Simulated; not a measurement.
# Electron bands of CsCl

CsCl (space group Pm3̄m, No. 221), a = 4.123 Å. The plot shows bands computed with PBEsol (a plane-wave cutoff of 600 eV and 6 × 6 × 6 k-points). Dots are the computed points. Zero is the top of the valence band.

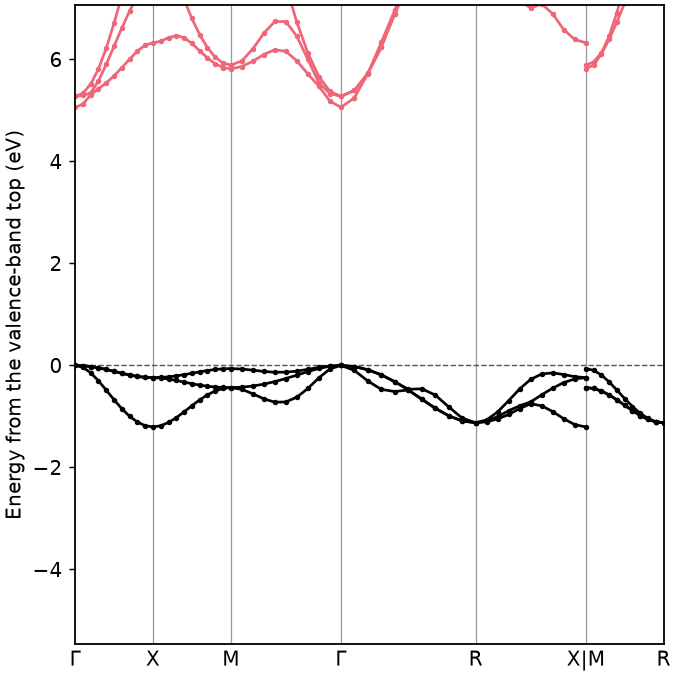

Both band edges lie at Γ on this path. The gap is 5.06 eV and direct on this path, to within 0.01 eV. The top valence bands (3 of them) reach down to −1.2 eV. Gaps from PBEsol tend to fall short of measured ones, often by a third or more. The run leaves out spin–orbit coupling, which splits some of these bands by up to a few tenths of an eV.

```
point  highest filled (eV)  lowest empty (eV)  difference (eV)
    Γ                 0.00               5.06             5.06
    X                −0.24               6.33             6.57
    M                −0.06               5.82             5.88
    R                −1.12               8.42             9.55
```

Some of these levels lie outside the frame of the plot.

Cost of the run (SCF, optical response and bands, PBEsol, CsCl, 2 atoms, k-mesh 6×6×6, cutoff 600 eV, dense mesh 8×8×8): 12 s of wall time on 4 threads of Arm Neoverse V1, shared host.
